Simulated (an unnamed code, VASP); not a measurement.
# Cross-check of CuRu between VASP and the unnamed code

Wanted: the spread between two codes on one cell, functional and k mesh. The cell is invented: As first built, before any earlier steps moved the atoms: it takes the FeRu structure with some of its atoms replaced by other elements, volume scaled by an estimate. It may not be a known or stable phase. The cell is a member of a volume series, scaled by 1.02 from a relaxed one, so a pressure remains.

Main program and level: unnamed code; plane waves, with VASP 6.6.1 beside it; single point at r2SCAN.

**1. The structure**

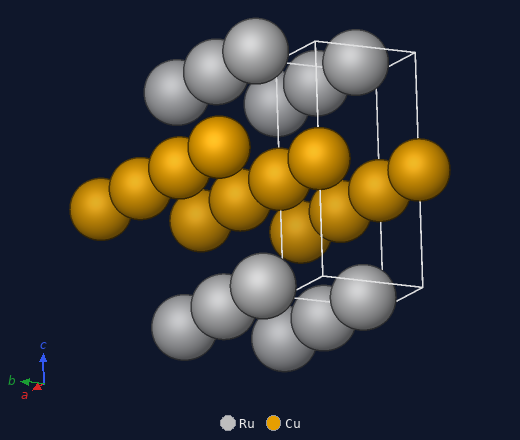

Start, viewed from a free direction; ruthenium light grey, copper orange. 3×2×1 cells are drawn. Some periodic images of atoms are drawn too.

**2. The unnamed code: single point, r2SCAN**

The unnamed code runs on its default PAW (the set named soft_2) files.

A single point gives forces, pressure and levels at one fixed geometry, so differences don't come from the geometry; what else differs is listed under the comparison.

Input file input.yaml:

```yaml
crystal:
  lattice:
    - [2.6336043112, -1.15e-08, 0.0]
    - [-1.3168016723, 2.2807679473, 0.0]
    - [0.0, 0.0, 4.3496255876]
  atoms:
    - { symbol: Ru, position: [0.66666667, 0.33333333, 0.0] }
    - { symbol: Cu, position: [0.0, 0.0, 0.5] }
hamiltonian:
  xc: r2scan
  pseudopotentials: { kind: paw }
kpoints:
  mp_grid: { grid: [8, 8, 5] }
scf:
  occupations: { method: gaussian, width: 0.05 }
  n_extra_bands: 4
output:
  forces: true
  stress: true
  eigenvalues: true
```

Launch:

```console
> dft run input.yaml --threads 2 --pin off --max-ram 4608MiB --backend cpu --events-out ev --progress --plain --runs-dir out
```

Numbers of over 12 decimals in the logs are rounded to 6 here.

Output:

```text
Warning: the atoms were moved onto the symmetric positions of the space group found under crystal.symmetry.tolerance 1.0e-5 (fractional; no operation is sought that the atoms, as they stand in a round, miss by more than twice it, and no atom is moved by as much as it), and the run uses the moved positions. Before a round's move an operation carried an atom to 1.32e-8 Å from where it should land, the largest such dist [...]
scf.n_extra_bands = 4 over 18 filled bands (N_el = 35.0): the run solves 22 bands
Engine: dft, aarch64-unknown-linux-gnu
Pseudopotentials: kind: paw
Pseudopotential: Ru, paw, valence charge 16, recommended cutoff 500 eV (meta_gga), Ru.paw
Pseudopotential: Cu, paw, valence charge 19, recommended cutoff 500 eV (meta_gga), Cu.paw
Functional definition: r2SCAN
  parameter k0 = 0.174
  parameter k1 = 0.065
  parameter a1 = 4.9479
  exchange = r2scan_x(k0 = k0, k1 = k1, a1 = a1)
  correlation = r2scan_c
Crystal: 2 atoms, lattice volume = 26.127 Å³
Basis set: ecut = 500 eV, 663 PW (Γ), exchange–correlation on 80×80×128 points (64 copies of the dense FFT grid, shifted against one another)
Bands: 22, of which v1, the nominal top of the filled ones, is band 18 counted from 1 (17 counted from 0)
Symmetry: 12 space group operations
Space group: P-6m2 (ITA 187), of the structure as read, at distance tolerance 3.0e-5 Å
k-points: 30 of 320 (time reversal used)
Non-local potential: Ru, projectors of the file, l = 0: 3, l = 1: 2, l = 2: 2, l = 3: 1
Non-local potential: Cu, projectors of the file, l = 0: 3, l = 1: 2, l = 2: 3, l = 3: 1
PAW form: soft (Blöchl's): semilocal exchange-correlation on the pseudo side does not see the compensation charge
PAW frozen core: Ru, regenerated for the run's functional (the file was generated under x = pbe(κ = 0.804, μ = 0.219515), c = pbe(β = 0.066725))
PAW frozen core: Cu, regenerated for the run's functional (the file was generated under x = pbe(κ = 0.804, μ = 0.219515), c = pbe(β = 0.066725))
PAW one-centre angular grid: Ru, 590 points (default); XC on 160 Gauss nodes
PAW one-centre angular grid: Cu, 590 points (default); XC on 160 Gauss nodes
Initial density: superposition of atomic densities (neutral atoms: chi_scale 0, normalization atom), corrected by the library's trained network
Initial wavefunctions: pseudopotential atomic-orbital guess
Functional: x = r2scan, c = r2scan; τ floored in thin density (d = 2e-4 eV/Å³)
SCF iter   1: F=—  HF=-12521.214387 eV  |F-HF|=—  |Δ(HF+E_count)|=         —  Δρ=3.23e-2  dr2=1.84e-1  dr2_τ=8.21e-3  ethr=1.77e-3  ⟨swp⟩=5.4  Hψ=2591  notcnv=0
preconditioner: auto → none  [metal: Δε(μ)=0.009 eV  Ē_g=9.219 eV  σ=0.050 eV  W_gap=0.11  n_scr=8 (ndim 8)  ℏωp=31.7 eV  f_vac=0.000  D(μ)=6.22/eV (n_scr^D=134)  sad-step TF]
SCF iter   2: F=—  HF=-12521.231148 eV  |F-HF|=—  |Δ(HF+E_count)|=   1.68e-2  Δρ=2.85e-2  dr2=1.59e-1  dr2_τ=4.87e-3  ethr=5.25e-4  ⟨swp⟩=2.0  Hψ=1261  notcnv=0  defer=5
SCF iter   3: F=—  HF=-12521.203804 eV  |F-HF|=—  |Δ(HF+E_count)|=   2.73e-2  Δρ=6.33e-3  dr2=5.48e-3  dr2_τ=2.61e-4  ethr=4.54e-4  ⟨swp⟩=2.0  Hψ=1004  notcnv=0  defer=5
SCF iter   4: F=—  HF=-12521.203742 eV  |F-HF|=—  |Δ(HF+E_count)|=   6.21e-5  Δρ=3.49e-3  dr2=3.85e-3  dr2_τ=1.30e-4  ethr=1.57e-5  ⟨swp⟩=2.3  Hψ=1321  notcnv=0  defer=5
SCF iter   5: F=—  HF=-12521.203463 eV  |F-HF|=—  |Δ(HF+E_count)|=   2.79e-4  Δρ=1.58e-3  dr2=4.57e-4  dr2_τ=6.28e-6  ethr=1.10e-5  ⟨swp⟩=1.0  Hψ=663  notcnv=0  defer=5
SCF iter   6: F=—  HF=-12521.203496 eV  |F-HF|=—  |Δ(HF+E_count)|=   3.31e-5  Δρ=6.71e-4  dr2=1.21e-4  dr2_τ=5.70e-6  ethr=1.31e-6  ⟨swp⟩=2.6  Hψ=960  notcnv=0  defer=5
SCF iter   7: F=—  HF=-12521.203490 eV  |F-HF|=—  |Δ(HF+E_count)|=   5.90e-6  Δρ=1.67e-4  dr2=2.89e-6  dr2_τ=1.46e-7  ethr=3.47e-7  ⟨swp⟩=1.1  Hψ=673  notcnv=0  defer=5
SCF iter   8: F=—  HF=-12521.203491 eV  |F-HF|=—  |Δ(HF+E_count)|=   1.30e-6  Δρ=5.33e-5  dr2=4.21e-7  dr2_τ=1.51e-8  ethr=8.24e-9  ⟨swp⟩=2.0  Hψ=995  notcnv=0  defer=5
SCF iter   9: F=—  HF=-12521.203492 eV  |F-HF|=—  |Δ(HF+E_count)|=   1.83e-7  Δρ=2.00e-5  dr2=1.01e-7  dr2_τ=1.59e-9  ethr=2.86e-10  ⟨swp⟩=5.7  Hψ=2869  notcnv=0
SCF iter  10: F=-12521.203492 eV  HF=-12521.203492 eV  |F-HF|=3.67e-10  |Δ(HF+E_count)|=   4.26e-9  Δρ=3.01e-6  dr2=2.01e-9  dr2_τ=2.19e-11  ethr=2.86e-10  ⟨swp⟩=4.1  Hψ=2108  notcnv=0
SCF 1 converged in 10 iterations: F = -12521.203492 eV  dr2 = 2.01e-9
  greatest PAW one-centre occupation: 1.000 electrons in one spin orbital (limit 2), on the Cu atom at site 1 (counted from 0), in its partial waves of l = 0
SCF converged after 10 iterations
Free energy (F): -12521.203492 eV
Harris-Foulkes:  -12521.203492 eV  (|F-HF|=3.67e-10)
Internal energy: -12521.197827 eV  (E = F + TS)
E sigma→0 (E₀):  -12521.200659 eV
Entropy (-TS):   -0.005665 eV (-2.832 meV/atom)
Fermi energy:    19.457605 eV
--- Per-component energies (eV) ---
  E_band       = -458.615546
  E_kinetic    = 813.286529
  E_local      = -5522.511324  (includes V_loc(G=0)·N_el)
  E_nonlocal   = 738.511705
  E_hartree    = 2296.560163
  E_xc         = -267.344000
  E_vxc        = -390.510429  (∫ρ·V_xc dr)
  E_paw        = -5156.413943  (= ΣΔE_a)
  E_vpaw       = -718.212824  (= ΣTr[D̂ρ^β])
  E_aug_tail   = 0.000228  (compensation charges beyond the density's cutoff)
  E_vtau       = 27.697233  (kinetic-family band-sum trace: ∫τ·v_τ [+ j·A + Jᵃ·Aᵃ] dr)
  E_ewald      = -5422.675121
  E_core_change = -0.612064  (= ΣΔE_core)
  E_smearing   = -0.005665  (= −TS)
  E_closure    = 0.000000  (closes the sum)
  Σ components = -12521.203492   (vs F -12521.203492, Δ=0.00e0)
--- Forces (eV/Å), atoms counted from 1 ---
  atom   1  Ru     0.00000000     0.00000000     0.00000000
  atom   2  Cu    -0.00000000    -0.00000000     0.00000000
  max |Σ_I F_I| component: 1.20e-16 eV/Å
--- Stress (GPa, compression-positive) ---
       -4.661101       0.000000       0.000000
        0.000000      -4.661101       0.000000
        0.000000       0.000000      -4.269429
  P = ⅓ Tr σ = -4.5305 GPa (-45.305 kbar)
--- Band table (eV; the first three rows and the last of 30) ---
  k-point 0: bands = [... 14 lower, 16.9362, 17.4416, 17.4416, 19.3011, 20.1972, 20.1972, 26.4691, 36.2977]
  k-point 1: bands = [... 14 lower, 16.8187, 17.6158, 17.6158, 18.0791, 20.1868, 20.1868, 28.1999, 36.2336]
  k-point 2: bands = [... 14 lower, 16.6592, 16.6592, 17.8470, 17.8470, 20.1612, 20.1612, 31.1927, 36.1771]
  k-point 29: bands = [... 14 lower, 17.5264, 17.9247, 18.3544, 19.6452, 23.2168, 25.6618, 27.3906, 28.8520]
```

The job ended after 2.4 s (2 threads of Arm Neoverse V2, shared host; peak memory 0.36 GiB; 4.7 s of CPU time).

The run ends at a pressure of -4.53 GPa.

**3. VASP: single point, r2SCAN**

The same cell, functional, mesh and smearing now go to VASP, with its own data sets and cutoff.

Lines of VASP's logs that name or quote its potential files are left out.

Input file INCAR:

```
SYSTEM = CuRu
PREC = Accurate
ENCUT = 400
EDIFF = 1E-06
NELM = 100
ISMEAR = 0
SIGMA = 0.05
LREAL = .FALSE.
ALGO = Normal
METAGGA = R2SCAN
LASPH = .TRUE.
LORBIT = 11
LWAVE = .FALSE.
LCHARG = .FALSE.
ISIF = 2
```

Input file POSCAR:

```
CuRu
1.0
    2.6336043112     -0.0000000115      0.0000000000
   -1.3168016723      2.2807679473      0.0000000000
    0.0000000000      0.0000000000      4.3496255876
Ru Cu
1 1
Direct
    0.6666666700      0.3333333300      0.0000000000
    0.0000000000      0.0000000000      0.5000000000
```

Input file KPOINTS:

```
Automatic mesh
0
Gamma
8 8 5
0 0 0
```

Potentials, in the order of the species: Ru_pv and Cu (PBE family, release 64).

Launch:

```console
> mpirun -np 1 vasp_std
```

Output:

```text
[banner, memory and clock lines left out]
running    1 mpi-ranks, on    1 nodes
 distrk:  each k-point on    1 cores,    1 groups
 distr:  one band on    1 cores,    1 groups

 POSCAR found type information on POSCAR RuCu
 POSCAR found :  2 types and       2 ions
|                                                                             |
|               ----> ADVICE to this user running VASP <----                  |
|                                                                             |
|     You enforced a specific xc type in the INCAR file but a different       |
|     [... a line on the potential file left out ...]
|     I HOPE YOU KNOW WHAT YOU ARE DOING!                                     |
|                                                                             |

 LDA part: xc-table for (None), standard interpolation
 POSCAR, INCAR and KPOINTS ok, starting setup
 FFT: planning ... GRIDC
 FFT: planning ... GRID_SOFT
 FFT: planning ... GRID
 WAVECAR not read
 entering main loop
       N       E                     dE             d eps       ncg     rms          rms(c)
DAV:   1     0.126277411726E+03    0.12628E+03   -0.12914E+04  1072   0.194E+03
DAV:   2    -0.398286423926E+02   -0.16611E+03   -0.16353E+03   992   0.396E+02
DAV:   3    -0.437977810692E+02   -0.39691E+01   -0.39242E+01  1224   0.716E+01
DAV:   4    -0.438653991613E+02   -0.67618E-01   -0.67495E-01  1208   0.790E+00
DAV:   5    -0.438692065884E+02   -0.38074E-02   -0.38070E-02  1464   0.160E+00    0.189E+01
DAV:   6    -0.402887795244E+02    0.35804E+01   -0.92094E+01  1032   0.249E+02    0.133E+01
DAV:   7    -0.356169580925E+02    0.46718E+01   -0.16339E+01  1200   0.897E+01    0.325E+00
DAV:   8    -0.355361597698E+02    0.80798E-01   -0.14926E+00  1304   0.356E+01    0.154E+00
DAV:   9    -0.355476731950E+02   -0.11513E-01   -0.52706E-01  1376   0.206E+01    0.139E+00
DAV:  10    -0.355261411166E+02    0.21532E-01   -0.27335E-01  1224   0.165E+01    0.740E-01
DAV:  11    -0.355200118174E+02    0.61293E-02   -0.60317E-02  1336   0.744E+00    0.195E-01
DAV:  12    -0.355197962157E+02    0.21560E-03   -0.25176E-03  1488   0.104E+00    0.100E-01
DAV:  13    -0.355197002209E+02    0.95995E-04   -0.43582E-04  1472   0.452E-01    0.415E-02
DAV:  14    -0.355196969233E+02    0.32976E-05   -0.20934E-04  1328   0.398E-01    0.237E-02
DAV:  15    -0.355196933472E+02    0.35760E-05   -0.19827E-05  1384   0.854E-02    0.135E-02
DAV:  16    -0.355196915925E+02    0.17547E-05   -0.27245E-06   880   0.404E-02    0.746E-03
DAV:  17    -0.355196910947E+02    0.49778E-06   -0.21510E-06   744   0.375E-02
   1 F= -.35519691E+02 E0= -.35516697E+02  d E =-.598782E-02
```

Hardware: 1 MPI rank of AMD EPYC 7R43 (Zen 3), shared host.

Parts of OUTCAR (step 3):

```text
ion  position               nearest neighbor table
   1  0.667  0.333  0.000-   2 2.65   2 2.65   2 2.65   2 2.65   2 2.65   2 2.65
   2  0.000  0.000  0.500-   1 2.65   1 2.65   1 2.65   1 2.65   1 2.65   1 2.65

  LATTYP: Found a hexagonal cell.
 ALAT       =     2.6336043112
 C/A-ratio  =     1.6515865991

 Subroutine GETGRP returns: Found 12 space group operations
 (whereof 12 operations were pure point group operations)

The static configuration has the point symmetry D_3h.

 Found     30 irreducible k-points:

   k-points           NKPTS =     30   k-points in BZ     NKDIM =     30   number of bands    NBANDS=     16

   dimension x,y,z NGX =    18 NGY =   18 NGZ =   28
   dimension x,y,z NGXF=    36 NGYF=   36 NGZF=   56

   ENCUT  =  400.0 eV  29.40 Ry    5.42 a.u.   4.29  4.29  7.09*2*pi/ulx,y,z

   NELECT =      25.0000    total number of electrons

 k-points in reciprocal lattice and weights: Automatic mesh
   0.00000000  0.00000000  0.00000000       0.003
   0.12500000  0.00000000  0.00000000       0.019
   0.25000000  0.00000000  0.00000000       0.019
   0.37500000 -0.00000000  0.00000000       0.019
   0.50000000  0.00000000  0.00000000       0.009
   0.12500000  0.12500000  0.00000000       0.019
   0.25000000  0.12500000  0.00000000       0.038
   0.37500000  0.12500000  0.00000000       0.038
   0.25000000  0.25000000  0.00000000       0.019
[...]
0.25000000  0.25000000  0.40000000       0.038
   0.37500000  0.25000000  0.40000000       0.038

 average (electrostatic) potential at core
       1 -74.9497       2 -67.0350

 E-fermi :   9.7616

 k-point     1 :       0.0000    0.0000    0.0000
  band No.  band energies     occupation
    ...
      9       7.2197      2.00000
     10       7.2198      2.00000
     11       7.7490      2.00000
     12       7.7490      2.00000
     13       9.6306      1.99979
     14      10.5099      0.00000
     15      10.5099      0.00000
     16      16.7813      0.00000

 k-point     2 :       0.1250    0.0000    0.0000
  band No.  band energies     occupation
    ...
      9       6.9181      2.00000
     10       7.1402      2.00000
     11       7.5132      2.00000
     12       8.2527      2.00000
     13       8.2552      2.00000
     14      10.4385      0.00000
     15      12.3941      0.00000
     16      16.8490      0.00000

 k-point     3 :       0.2500    0.0000    0.0000
  band No.  band energies     occupation
    ...
      9       6.9490      2.00000
     10       7.2630      2.00000
     11       7.3842      2.00000
     12       8.1097      2.00000
     13       9.6426      1.99924
     14      10.2793      0.00000
     15      14.9104      0.00000
     16      17.1096      0.00000

  Total       -0.7739485     -0.7739483     -0.6693355     -0.0000002     -0.0000000      0.0000000
  in kB      -47.4612475    -47.4612352    -41.0460102     -0.0000098     -0.0000000      0.0000000
  external PRESSURE =     -45.3228309 kB  Pullay stress =       0.0000000 kB

  energy-cutoff  :      400.00
  volume of cell :       26.13
      direct lattice vectors                 reciprocal lattice vectors
     2.633604311 -0.000000012  0.000000000     0.379707763  0.219224327  0.000000000
    -1.316801672  2.280767947  0.000000000     0.000000002  0.438448814  0.000000000
     0.000000000  0.000000000  4.349625588     0.000000000  0.000000000  0.229904846

 POSITION                                       TOTAL-FORCE (eV/Angst)
 -----------------------------------------------------------------------------------
      1.31680      0.76026      0.00000         0.000000     -0.000000      0.000000
      0.00000      0.00000      2.17481        -0.000000      0.000000      0.000000
 -----------------------------------------------------------------------------------
    total drift:                               -0.000016      0.000012      0.000000

  FREE ENERGIE OF THE ION-ELECTRON SYSTEM (eV)
  ---------------------------------------------------
  free  energy   TOTEN  =       -35.5196910947 eV

  energy  without entropy=      -35.5137032720  energy(sigma->0) =      -35.51669718

 total charge
# of ion       s       p       d       tot
------------------------------------------
    1        0.394   6.255   5.990  12.640
    2        0.452   0.426   9.162  10.040
--------------------------------------------------
tot          0.846   6.681  15.152  22.679

[... 3 further parts left out ...]
```

The run ends at a pressure of -4.53 GPa.

**4. Side by side**

Known differences besides the PAW data sets themselves: VASP keeps PBE cores, the unnamed code makes them for the functional; the data sets hold 35 valence electrons in the unnamed code (default PAW (the set named soft_2) files) and 25 in VASP; the cutoff is 500 eV in the unnamed code and 400 eV in VASP. Total energies have different zeros and are not compared.

The two programs side by side:

```
      quantity  unnamed  VASP  difference
pressure (GPa)   -4.53  -4.53        0.00
```

The unnamed code's pressure holds a Pulay correction of 0.10 GPa; VASP's holds none.

**5. What came out**

* difference in pressure (single point, r2SCAN, volume scaled by 1.02): 0.0017 GPa

The difference in pressure is 0.0017 GPa (single point, r2SCAN), within the 1 GPa picked in this series as the mark of a large difference. How closely two codes agree says nothing of how well the functional describes the real material.

[Lines on the potential files, build, host, timing and source positions are cut from VASP's logs without a mark.]

[Logs are printed without paths, hosts, clocks, repeated set-up lines and the standing remarks that a program may print on its own settings, such as how far it seeks lower states.]

[Hosts, paths, dates, database ids (printed as entryN), source tags and the programs' standing remarks are cut or masked in the printed files.]
